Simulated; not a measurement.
# Which axis? Three views of Zr₅Sn₄

Zr₅Sn₄, hexagonal, space group P6₃/mcm (No. 193); a = 8.826 Å and c = 5.959 Å. This is the relaxed structure, by r²SCAN.

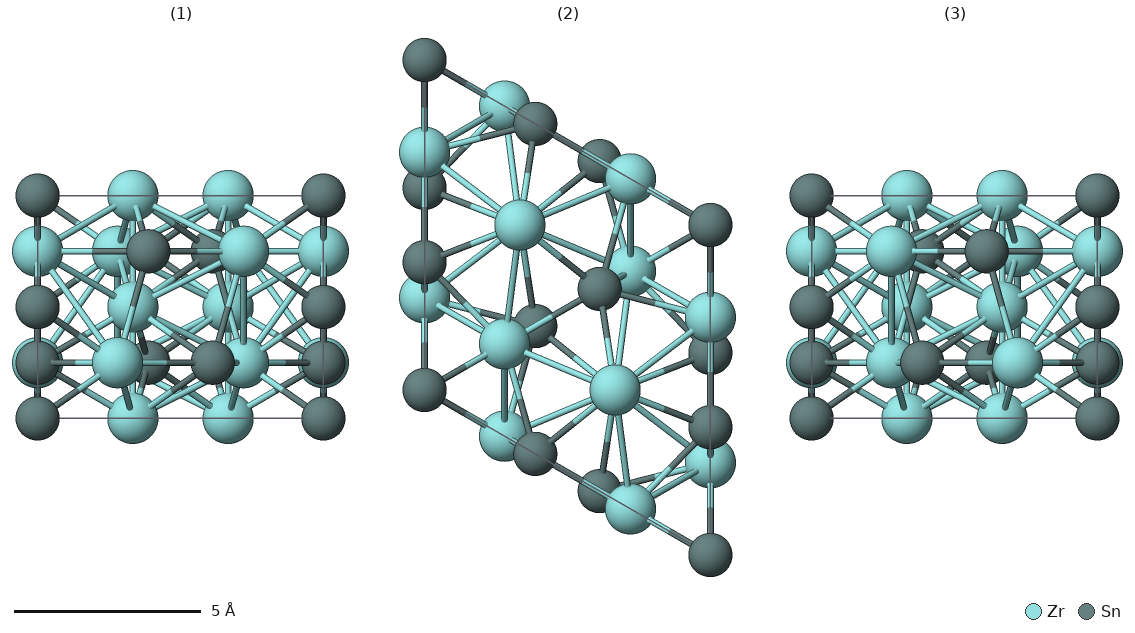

## Questions

1. Which panel looks down c?

## Answers

1. Panel (2). Down c the outline of a hexagonal cell is a rhombus with angles of 60° and 120°, 8.83 Å on a side. The other two show rectangles of 7.64 by 5.96 Å, since a and b make an angle of 120° and so one of them is seen foreshortened.

Atoms that lie behind one another merge in such a view: the 38 balls drawn show at 24 places down a, 24 places down b and 26 places down c.

The run says nothing on whether this crystal structure is the stable one.

Measured cost: 78 s on 4 threads of Intel Xeon Platinum 8375C at 2.90GHz (Ice Lake), shared host (cell relaxation, r2SCAN, Zr5Sn4, 18 atoms, k-mesh 5×5×7, cutoff 500 eV).
